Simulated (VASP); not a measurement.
# Electronic density of states of TiSi₂

TiSi₂ (space group Fddd, No. 70), with a = 4.761 Å, b = 8.158 Å and c = 8.511 Å. Calculated in VASP with the PBEsol functional (11 × 11 × 11 k-points). Projections count the spheres around the atoms, so they don't add up to the total; percentages are shares of the projected part. Zero is the Fermi level. Bands go on below the plot.

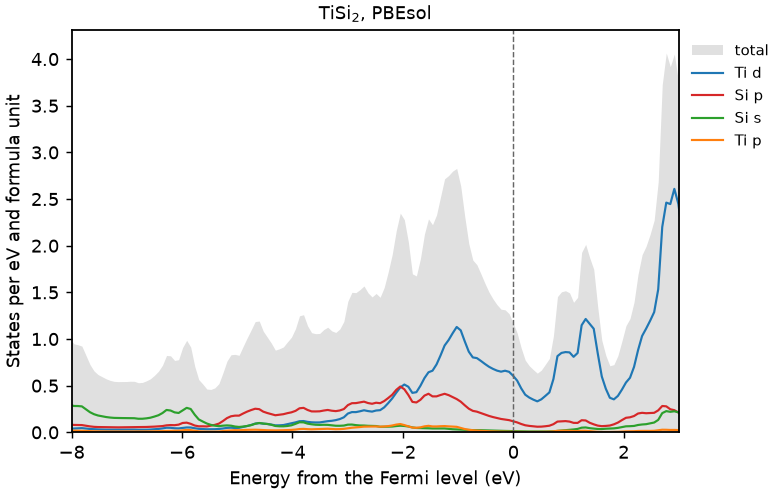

At the Fermi level lie 1.2 states per eV and formula unit, mainly Ti d (81 %) with Si p (16 %). The highest peak of filled states in the plot, at about −1.0 eV, is mainly Ti d (69 %) with Si p (24 %).

The cell's volume is 3 % below the measured one.

Cost of the run (VASP, SCF and DOS, PBEsol, TiSi2, 6 atoms, k-mesh 11×11×11, cutoff 400 eV): 60 s of wall time on 4 MPI ranks of Intel Xeon 6975P-C (Granite Rapids), shared host.
